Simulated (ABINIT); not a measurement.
# CuCl (R3m): G0W0 with ABINIT, start to end, part 3 of 3

Wanted: ground state, empty states, screening and self-energy for CuCl (R3m).

ABINIT 10.8.3; LDA and many-body steps on it, plane waves. Known limits of the many-body steps: not at the basis limit; d shell near the gap, gap tends to lie low; coarse k mesh.

So far. Step 4 (Empty states on the mesh, 4×4×4 mesh, 39 bands): On this mesh the gap is 0.395 eV. Step 5 (Screening, 4×4×4 mesh, 35 bands, screening to 87.1 eV): Local fields lower ε∞ by 2 %. On a Γ-centred mesh this coarse the value itself is usually too large, while a short band sum pulls it down.

In doubt: a PseudoDojo file used here is known to give poor structures and forces, which bears on pressures, cells, forces and phonons.

**6. Self-energy, 4×4×4 mesh, 35 bands, screening to 87.1 eV**

The self-energy is evaluated for the states that the input lists, and the levels follow from it, in one-shot runs by the linearised quasiparticle equation.

This step: G0W0 on LDA, plane waves, norm-conserving pseudopotentials.

run.abi reads:

```
acell 3*1.0 Angstrom
rprim 
  1.917158992637 1.106872260478 3.068559507900
  -1.917158992637 1.106872260478 3.068559507900
  -0.000000000000 -2.213744520957 3.068559507900
ntypat 2
znucl 29 17
natom 2
typat 1 2
xred 
  0.987294000000 0.987294000000 0.987294000000
  0.245706000000 0.245706000000 0.245706000000
pp_dirpath "pseudos"
pseudos "Cu.upf, Cl.upf"
ecut 38
ngkpt 4 4 4
nshiftk 1
shiftk 0 0 0
kptopt 1
chksymbreak 0
istwfk *1
occopt 1
irdwfk 1
optdriver 4
nband 35
gwcalctyp 0
ecutsigx 38
symsigma 1
nkptgw 1
kptgw 
  0.0000000000 0.0000000000 0.0000000000
bdgw 
  12 16
ecuteps 3.2
irdscr 1
ppmodel 1
indata_prefix "in"
outdata_prefix "out"
tmpdata_prefix "tmp"
```

Command:

```bash
> OMP_NUM_THREADS=1 mpirun -n 8 abinit run.abi > log
```

Numbers of over 12 decimals in the logs are rounded to 6 here.

The program printed:

```text
.Version 10.8.3 of ABINIT. v10.8.2 released Aug 2026.

 Symmetries : space group R3 m (#160); Bravais hR (rhombohedral)
[... echo of the input left out ...]
== DATASET  1 ==================================================================
-   mpi_nproc: 8, omp_nthreads: 1 (-1 if OMP is not activated)

--- !DatasetInfo
iteration_state: {dtset: 1, }
dimensions: {natom: 2, nkpt: 13, mband: 35, nsppol: 1, nspinor: 1, nspden: 1, mpw: 2970, }
cutoff_energies: {ecut:  38.0, pawecutdg:  -1.0, }
electrons: {nelect:   2.60000000E+01, charge:   0.00000000E+00, occopt:   1.00000000E+00, tsmear:   1.00000000E-02, }

 SIGMA: Calculation of the GW corrections

 Based on a program developped by R.W. Godby, V. Olevano, G. Onida, and L. Reining.
 Incorporated in ABINIT by V. Olevano, G.-M. Rignanese, and M. Torrent.
.Using double precision arithmetic ; gwpc =  8

[... cell and pseudopotentials left out ...]
--------------------------------------------------------------------------------

 ==== K-mesh for the wavefunctions ====
 Number of points in the irreducible wedge :    13
[... list of points left out ...]
 Together with  6 symmetry operations and time-reversal symmetry
 yields    64 points in the full Brillouin Zone.

 ==== Q-mesh for screening function ====
 Number of points in the irreducible wedge :    13
[... list of points left out ...]
 Together with  6 symmetry operations and time-reversal symmetry
 yields    64 points in the full Brillouin Zone.

 vcoul_init : cutoff-mode = AUXILIARY_FUNCTION
 q-points for optical limit:   1
     1)      0.000010    0.000020    0.000030
 setmesh: FFT mesh size selected  =    40x   40x   40
          total number of points  =        64000

 Number of electrons calculated from density =   26.0000; Expected =   26.0000
 average of density, n =  0.098613
 r_s =    1.3427
 omega_plasma =   30.2917 [eV]

 === KS Band Gaps ===
  >>>> For spin  1
   Minimum direct gap =   0.3953 [eV], located at k-point      :   0.0000  0.0000  0.0000
   Fundamental gap    =   0.3953 [eV], Top of valence bands at :   0.0000  0.0000  0.0000
                                       Bottom of conduction at :   0.0000  0.0000  0.0000
 SIGMA fundamental parameters:
 PLASMON POLE MODEL  1
 number of plane-waves for SigmaX                 2921
 number of plane-waves for SigmaC and W             65
 number of plane-waves for wavefunctions          2921
 number of bands                                    35
 number of independent spin polarizations            1
 number of spinorial components                      1
 number of k-points in IBZ                          13
 number of q-points in IBZ                          13
 number of symmetry operations                       6
 number of k-points in BZ                           64
 number of q-points in BZ                           64
 number of frequencies for dSigma/dE                 9
 frequency step for dSigma/dE [eV]                0.25
 number of omega for Sigma on real axis              0
 max omega for Sigma on real axis  [eV]           0.00
 zcut for avoiding poles [eV]                     0.10

 EPSILON^-1 parameters (SCR file):
 dimension of the eps^-1 matrix on file             65
 dimension of the eps^-1 matrix used                65
 number of plane-waves for wavefunctions          2921
 number of bands                                    35
 number of q-points in IBZ                          13
 number of frequencies                               2
 number of real frequencies                          1
 number of imag frequencies                          1

 matrix elements of self-energy operator (all in [eV])

 Perturbative Calculation

--- !SelfEnergy_ee
iteration_state: {dtset: 1, }
kpoint     : [   0.000,    0.000,    0.000, ]
spin       : 1
KS_gap     :    0.395
QP_gap     :    1.748
Delta_QP_KS:    1.352
data: !SigmaeeData |
     Band     E0 <VxcDFT>   SigX SigC(E0)      Z dSigC/dE  Sig(E)    E-E0       E
       12   4.199 -28.327 -35.313   6.358   0.737  -0.357 -28.790  -0.462   3.736
       13   4.199 -28.327 -35.313   6.358   0.737  -0.357 -28.790  -0.462   3.736
       14   4.594 -11.479  -6.850  -3.526   0.808  -0.238 -10.589   0.890   5.484
       15  10.662 -11.649  -6.002  -3.928   0.806  -0.241 -10.264   1.385  12.048
       16  10.662 -11.649  -6.002  -3.928   0.806  -0.241 -10.264   1.385  12.048

== END DATASET(S) ==============================================================
================================================================================

 -outvars: echo values of variables after computation  --------
           etotal      0.0000000000E+00
            nband          35
             nkpt          13
          spgroup         160
 [... the other variables as echoed above ...]

 Calculation completed.
```

The job ended after 2.6 s (8 MPI ranks of Arm Neoverse V1, shared host; peak memory 0.13 GiB).

This step gave:

```
G0W0 gap on the points computed              : 1.748 eV
starting gap on the mesh                     : 0.3954 eV
k of the valence top                         : 0, 0, 0
k of the conduction bottom                   : 0, 0, 0
Z at the valence top                         : 0.737
Z at the conduction bottom                   : 0.808
least direct G0W0 gap on the computed points : 1.748 eV
```

The gap on the mesh goes from 0.40 eV to 1.75 eV, a correction of +1.35 eV.

Limits: finite bands, cutoff and mesh; d shell near the gap, gap tends to lie low; coarse k mesh. v1 is the top filled band, c1 the lowest empty one. Levels before and after the correction, in eV, zero at the valence-band top of each column:

|  | conduction bottom | valence top |
| --- | --- | --- |
| Kohn-Sham | 0.40 | 0.00 |
| G0W0 | 1.75 | 0.00 |

|  | level | energy (eV) |
| --- | --- | --- |
| Kohn-Sham | Γ v2-v1 | 0.000 |
| Kohn-Sham | Γ c1 | 0.395 |
| Kohn-Sham | Γ c2-c3 | 6.464 |
| G0W0 | Γ v2-v1 | 0.000 |
| G0W0 | Γ c1 | 1.748 |
| G0W0 | Γ c2-c3 | 8.312 |

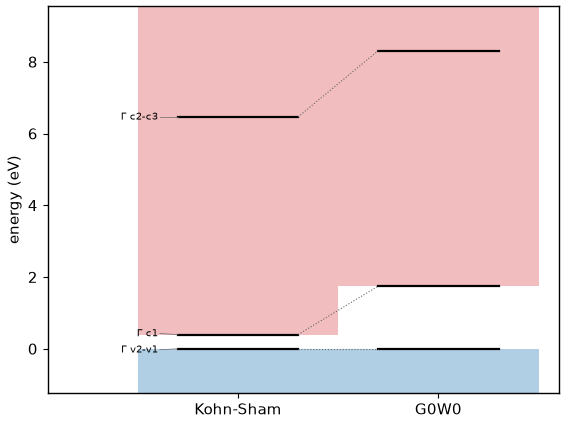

Levels before and after the correction. Shaded: valence and conduction bands.

**7. Where the time went**

Times are wall times on 8 MPI ranks of Arm Neoverse V1, shared host, good to a factor of about two.

| step | time | share | memory (GiB) |
| --- | --- | --- | --- |
| ground state | 13 s | 33 % | 0.56 |
| bands along the symmetry lines | 11 s | 28 % | 0.51 |
| empty states on the mesh | 6.4 s | 16 % | 0.48 |
| screening | 6.3 s | 16 % | 0.99 |
| self-energy | 2.6 s | 7 % | 0.13 |

**8. Results**

```
LDA gap              : 0.40 eV, direct
G0W0 gap on the mesh : 1.75 eV
GW settings          : 4×4×4 mesh, 35 bands, screening to 87.1 eV, Godby-Needs plasmon pole
known limits         : not at the basis limit; d shell near the gap, gap tends to lie low; coarse k mesh
```

In words: G0W0 moves the gap on the mesh from 0.40 eV to 1.75 eV (+1.35 eV), with Z of 0.74 and 0.81 at the edges. Local fields lower the RPA ε∞ on this mesh from 24.30 to 23.85; a Γ-centred mesh this coarse tends to raise both, most where the direct gap is narrow, while a short band sum lowers them. Only 1 of the mesh's irreducible points was corrected, so a valley elsewhere could overtake. Bands and cutoff are finite, so the gap is not at the basis limit. The miss can reach some tenths of an eV and take either sign; the mesh is an error of its own. In the G0W0 run levels were corrected at 1 k point alone, so a gap called «on the mesh» is the least over those, and an edge elsewhere would be missed. The 4×4×4 mesh is coarse for this cell, which bears on the long-range parts of exchange and screening. A d shell, filled or nearly so, lies near the gap. One-shot GW converges very slowly in bands there, not always from below, and on a semilocal start the gap tends to come out low; starts rich in exact exchange can overshoot instead.

[Paths, hosts, dates, memory and timing lines, banners, echoed tables and standing remarks are left out of the program output.]

[Logs are printed without paths, hosts, clocks, repeated set-up lines and the standing remarks that a program may print on its own settings, such as how far it seeks lower states.]

[Runs of the session that timed out or met a known fault of the program may be left out.]

[Hosts, paths, dates, database ids (printed as entryN), source tags and the programs' standing remarks are cut or masked in the printed files.]

[G0W0 gaps are taken among the corrected bands and points alone; a level outside them can change the order at an edge.]

[Where the unnamed code stands beside ABINIT at settings called matched, ABINIT's density can come from a denser mesh and the files from another edition; pairs whose starting gaps differed by over 0.03 eV were left out, so agreement reads better than it is.]
